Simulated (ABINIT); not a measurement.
**Ni: hubbard response calculation (part 1 of 3)**

- system: Ni (Fm-3m, 1 atom in the cell)
- method: Kohn-Sham DFT of a periodic cell, PBEsol, DFT+U, JTH PAW PBE v2.0, spin-polarised (ABINIT 10.8.3)

The structure derives from a Materials Project entry.

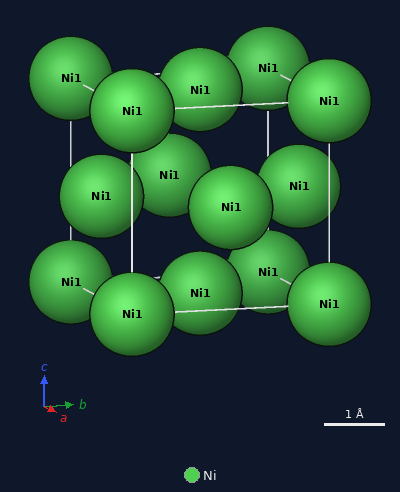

Fig. 1: The structure as given in the input (spheres-only view of the cell 4 times as large as that of the calculation, set on its symmetry axes, seen slightly off an axis; atoms are numbered from 1 in the order of the input). An atom can appear more than once, as a periodic image.

**Input file**
```
# Datasets
ndtset 2

# Pseudopotentials
pp_dirpath "./"
pseudos "Ni.GGA_PBE-JTH.xml"

# Structure
acell 2.4572992075 2.4572992075 2.4572992075 Angstrom
rprim
     0.0000000000     0.7071067812     0.7071067812
     0.7071067812     0.0000000000     0.7071067812
     0.7071067812     0.7071067812     0.0000000000
ntypat 1
znucl 28
natom 1
typat 1
xred
            0.0            0.0            0.0

# Plane-wave basis
ecut 41.0
pawecutdg 63.0
pawxcdev 0

# k points
kptopt 2
ngkpt 6 6 6
nshiftk 1
shiftk 0.0 0.0 0.0

# Exchange and correlation
ixc -116133

# Bands and occupations
nband 14
occopt 3
tsmear 0.00499791

# Spin
nsppol 2
spinat
     0.0000000000     0.0000000000     1.0000000000
nsym 1

# DFT+U
usepawu 1
lpawu 2
upawu 2.0 eV
jpawu 0.0 eV
dmatpuopt 3

# SCF cycle
nstep 120
tolvrs 1.0e-9

# Output
prteig 0
prtebands 0
prtden 0
prtwf 0

# Linear response
irdwfk 1
macro_uj 1
pawujat 1
pawujv1 -0.1 eV
pawujv2 0.1 eV
```

**File gs.abi**
```
# Pseudopotentials
pp_dirpath "./"
pseudos "Ni.GGA_PBE-JTH.xml"

# Structure
acell 2.4572992075 2.4572992075 2.4572992075 Angstrom
rprim
     0.0000000000     0.7071067812     0.7071067812
     0.7071067812     0.0000000000     0.7071067812
     0.7071067812     0.7071067812     0.0000000000
ntypat 1
znucl 28
natom 1
typat 1
xred
            0.0            0.0            0.0

# Plane-wave basis
ecut 41.0
pawecutdg 63.0
pawxcdev 0

# k points
kptopt 2
ngkpt 6 6 6
nshiftk 1
shiftk 0.0 0.0 0.0

# Exchange and correlation
ixc -116133

# Bands and occupations
nband 14
occopt 3
tsmear 0.00499791

# Spin
nsppol 2
spinat
     0.0000000000     0.0000000000     1.0000000000
nsym 1

# DFT+U
usepawu 1
lpawu 2
upawu 2.0 eV
jpawu 0.0 eV
dmatpuopt 3

# SCF cycle
nstep 120
tolvrs 1.0e-9

# Output
prteig 0
prtebands 0
prtden 0
```

Launched with:
```bash
abinit gs.abi > log 2>&1
ln -s gso_WFK runi_DS1_WFK
ln -s gso_WFK runi_DS2_WFK
abinit run.abi > log 2>&1
lruj runo_DS1_LRUJ.nc runo_DS2_LRUJ.nc > lruj.log 2>&1
```

**The program's output**
```
.Version 10.8.3 of ABINIT
 DATASET    1 : space group P1 (#  1); Bravais aP (primitive triclinic)
================================================================================
 Values of the parameters that define the memory need for DATASET  1.
     intxc =       0    ionmov =       0      iscf =      17    lmnmax =      18
     lnmax =       6     mgfft =      30  mpssoang =       3    mqgrid =    3001
     natom =       1  nloc_mem =       2    nspden =       2   nspinor =       1
    nsppol =       2      nsym =       1    n1xccc =       1    ntypat =       1
    occopt =       3   xclevel =       2
       mpw =         911          nfft =       27000          nkpt =         112
 PAW method is used; the additional fine FFT grid is defined by:
   mgfftf=        36    nfftf =     46656
================================================================================
================================================================================

 DATASET    2 : space group P1 (#  1); Bravais aP (primitive triclinic)
================================================================================
 Values of the parameters that define the memory need for DATASET  2.
     intxc =       0    ionmov =       0      iscf =      17    lmnmax =      18
     lnmax =       6     mgfft =      30  mpssoang =       3    mqgrid =    3001
     natom =       1  nloc_mem =       2    nspden =       2   nspinor =       1
    nsppol =       2      nsym =       1    n1xccc =       1    ntypat =       1
    occopt =       3   xclevel =       2
       mpw =         911          nfft =       27000          nkpt =         112
 PAW method is used; the additional fine FFT grid is defined by:
   mgfftf=        36    nfftf =     46656
================================================================================
================================================================================

--------------------------------------------------------------------------------
------------- Echo of variables that govern the present computation ------------
--------------------------------------------------------------------------------
 -outvars: echo values of preprocessed input variables --------
            acell      4.6436225116E+00  4.6436225116E+00  4.6436225116E+00 Bohr
              amu      5.86900000E+01
         atvshift1      -0.00367   -0.00367   -0.00367   -0.00367   -0.00367
                        -0.00367   -0.00367   -0.00367   -0.00367   -0.00367
         atvshift2       0.00367    0.00367    0.00367    0.00367    0.00367
                         0.00367    0.00367    0.00367    0.00367    0.00367
           diemix      4.50000000E-01
        dmatpuopt           3
             ecut      4.10000000E+01 Hartree
           irdwfk           1
                       outvar_i_n : Printing only first  50 k-points.
              ixc     -116133
           jdtset        1    2
                       outvar_i_n : Printing only first  50 k-points.
           kptopt           2
         kptrlatt        6    0    0      0    6    0      0    0    6
          kptrlen      2.78617351E+01
            lpawu           2
         macro_uj        1
            natom           1
            nband          14
        natvshift        5
           ndtset           2
            ngfft          30      30      30
          ngfftdg          36      36      36
             nkpt         112
           nspden           2
           nsppol           2
            nstep         120
             nsym           1
           ntypat           1
                       prtocc : prtvol=0, do not print more k-points.
                       1.000000  1.000000  1.000000  1.000000  1.000000  1.000000
                       1.000000  1.000000  1.000000  0.000000  0.000000  0.000000
                       0.000000  0.000000
                       1.000000  1.000000  1.000000  1.000000  1.000000  1.000000
                       1.000000  1.000000  1.000000  0.000000  0.000000  0.000000
                       0.000000  0.000000
                       1.000000  1.000000  1.000000  1.000000  1.000000  1.000000
                       1.000000  1.000000  1.000000  0.000000  0.000000  0.000000
                       0.000000  0.000000
                       1.000000  1.000000  1.000000  1.000000  1.000000  1.000000
                       1.000000  1.000000  1.000000  0.000000  0.000000  0.000000
                       0.000000  0.000000
                       1.000000  1.000000  1.000000  1.000000  1.000000  1.000000
                       1.000000  1.000000  1.000000  0.000000  0.000000  0.000000
                       0.000000  0.000000
                       1.000000  1.000000  1.000000  1.000000  1.000000  1.000000
                       1.000000  1.000000  1.000000  0.000000  0.000000  0.000000
                       0.000000  0.000000
                       1.000000  1.000000  1.000000  1.000000  1.000000  1.000000
                       1.000000  1.000000  1.000000  0.000000  0.000000  0.000000
                       0.000000  0.000000
                       1.000000  1.000000  1.000000  1.000000  1.000000  1.000000
                       1.000000  1.000000  1.000000  0.000000  0.000000  0.000000
                       0.000000  0.000000
                       1.000000  1.000000  1.000000  1.000000  1.000000  1.000000
                       1.000000  1.000000  1.000000  0.000000  0.000000  0.000000
                       0.000000  0.000000
                       1.000000  1.000000  1.000000  1.000000  1.000000  1.000000
                       1.000000  1.000000  1.000000  0.000000  0.000000  0.000000
                       0.000000  0.000000
                       1.000000  1.000000  1.000000  1.000000  1.000000  1.000000
                       1.000000  1.000000  1.000000  0.000000  0.000000  0.000000
                       0.000000  0.000000
                       1.000000  1.000000  1.000000  1.000000  1.000000  1.000000
                       1.000000  1.000000  1.000000  0.000000  0.000000  0.000000
                       0.000000  0.000000
                       1.000000  1.000000  1.000000  1.000000  1.000000  1.000000
                       1.000000  1.000000  1.000000  0.000000  0.000000  0.000000
                       0.000000  0.000000
                       1.000000  1.000000  1.000000  1.000000  1.000000  1.000000
                       1.000000  1.000000  1.000000  0.000000  0.000000  0.000000
                       0.000000  0.000000
                       1.000000  1.000000  1.000000  1.000000  1.000000  1.000000
                       1.000000  1.000000  1.000000  0.000000  0.000000  0.000000
                       0.000000  0.000000
                       1.000000  1.000000  1.000000  1.000000  1.000000  1.000000
                       1.000000  1.000000  1.000000  0.000000  0.000000  0.000000
                       0.000000  0.000000
                       1.000000  1.000000  1.000000  1.000000  1.000000  1.000000
                       1.000000  1.000000  1.000000  0.000000  0.000000  0.000000
                       0.000000  0.000000
                       1.000000  1.000000  1.000000  1.000000  1.000000  1.000000
                       1.000000  1.000000  1.000000  0.000000  0.000000  0.000000
                       0.000000  0.000000
                       1.000000  1.000000  1.000000  1.000000  1.000000  1.000000
                       1.000000  1.000000  1.000000  0.000000  0.000000  0.000000
                       0.000000  0.000000
                       1.000000  1.000000  1.000000  1.000000  1.000000  1.000000
                       1.000000  1.000000  1.000000  0.000000  0.000000  0.000000
                       0.000000  0.000000
                       1.000000  1.000000  1.000000  1.000000  1.000000  1.000000
                       1.000000  1.000000  1.000000  0.000000  0.000000  0.000000
                       0.000000  0.000000
                       1.000000  1.000000  1.000000  1.000000  1.000000  1.000000
                       1.000000  1.000000  1.000000  0.000000  0.000000  0.000000
                       0.000000  0.000000
                       1.000000  1.000000  1.000000  1.000000  1.000000  1.000000
                       1.000000  1.000000  1.000000  0.000000  0.000000  0.000000
                       0.000000  0.000000
                       1.000000  1.000000  1.000000  1.000000  1.000000  1.000000
                       1.000000  1.000000  1.000000  0.000000  0.000000  0.000000
                       0.000000  0.000000
                       1.000000  1.000000  1.000000  1.000000  1.000000  1.000000
                       1.000000  1.000000  1.000000  0.000000  0.000000  0.000000
                       0.000000  0.000000
                       1.000000  1.000000  1.000000  1.000000  1.000000  1.000000
                       1.000000  1.000000  1.000000  0.000000  0.000000  0.000000
                       0.000000  0.000000
                       1.000000  1.000000  1.000000  1.000000  1.000000  1.000000
                       1.000000  1.000000  1.000000  0.000000  0.000000  0.000000
                       0.000000  0.000000
                       1.000000  1.000000  1.000000  1.000000  1.000000  1.000000
                       1.000000  1.000000  1.000000  0.000000  0.000000  0.000000
                       0.000000  0.000000
                       1.000000  1.000000  1.000000  1.000000  1.000000  1.000000
                       1.000000  1.000000  1.000000  0.000000  0.000000  0.000000
                       0.000000  0.000000
                       1.000000  1.000000  1.000000  1.000000  1.000000  1.000000
                       1.000000  1.000000  1.000000  0.000000  0.000000  0.000000
                       0.000000  0.000000
                       1.000000  1.000000  1.000000  1.000000  1.000000  1.000000
                       1.000000  1.000000  1.000000  0.000000  0.000000  0.000000
                       0.000000  0.000000
                       1.000000  1.000000  1.000000  1.000000  1.000000  1.000000
                       1.000000  1.000000  1.000000  0.000000  0.000000  0.000000
                       0.000000  0.000000
                       1.000000  1.000000  1.000000  1.000000  1.000000  1.000000
                       1.000000  1.000000  1.000000  0.000000  0.000000  0.000000
                       0.000000  0.000000
                       1.000000  1.000000  1.000000  1.000000  1.000000  1.000000
                       1.000000  1.000000  1.000000  0.000000  0.000000  0.000000
                       0.000000  0.000000
                       1.000000  1.000000  1.000000  1.000000  1.000000  1.000000
                       1.000000  1.000000  1.000000  0.000000  0.000000  0.000000
                       0.000000  0.000000
                       1.000000  1.000000  1.000000  1.000000  1.000000  1.000000
                       1.000000  1.000000  1.000000  0.000000  0.000000  0.000000
                       0.000000  0.000000
                       1.000000  1.000000  1.000000  1.000000  1.000000  1.000000
                       1.000000  1.000000  1.000000  0.000000  0.000000  0.000000
                       0.000000  0.000000
                       1.000000  1.000000  1.000000  1.000000  1.000000  1.000000
                       1.000000  1.000000  1.000000  0.000000  0.000000  0.000000
                       0.000000  0.000000
                       1.000000  1.000000  1.000000  1.000000  1.000000  1.000000
                       1.000000  1.000000  1.000000  0.000000  0.000000  0.000000
                       0.000000  0.000000
                       1.000000  1.000000  1.000000  1.000000  1.000000  1.000000
                       1.000000  1.000000  1.000000  0.000000  0.000000  0.000000
                       0.000000  0.000000
                       1.000000  1.000000  1.000000  1.000000  1.000000  1.000000
                       1.000000  1.000000  1.000000  0.000000  0.000000  0.000000
                       0.000000  0.000000
                       1.000000  1.000000  1.000000  1.000000  1.000000  1.000000
                       1.000000  1.000000  1.000000  0.000000  0.000000  0.000000
                       0.000000  0.000000
                       1.000000  1.000000  1.000000  1.000000  1.000000  1.000000
                       1.000000  1.000000  1.000000  0.000000  0.000000  0.000000
                       0.000000  0.000000
                       1.000000  1.000000  1.000000  1.000000  1.000000  1.000000
                       1.000000  1.000000  1.000000  0.000000  0.000000  0.000000
                       0.000000  0.000000
                       1.000000  1.000000  1.000000  1.000000  1.000000  1.000000
                       1.000000  1.000000  1.000000  0.000000  0.000000  0.000000
                       0.000000  0.000000
```

Run time: the ABINIT run behind this took 7.2 min (wall time) on one thread of AMD EPYC 7R43 (Zen 3). The host was shared with other jobs.
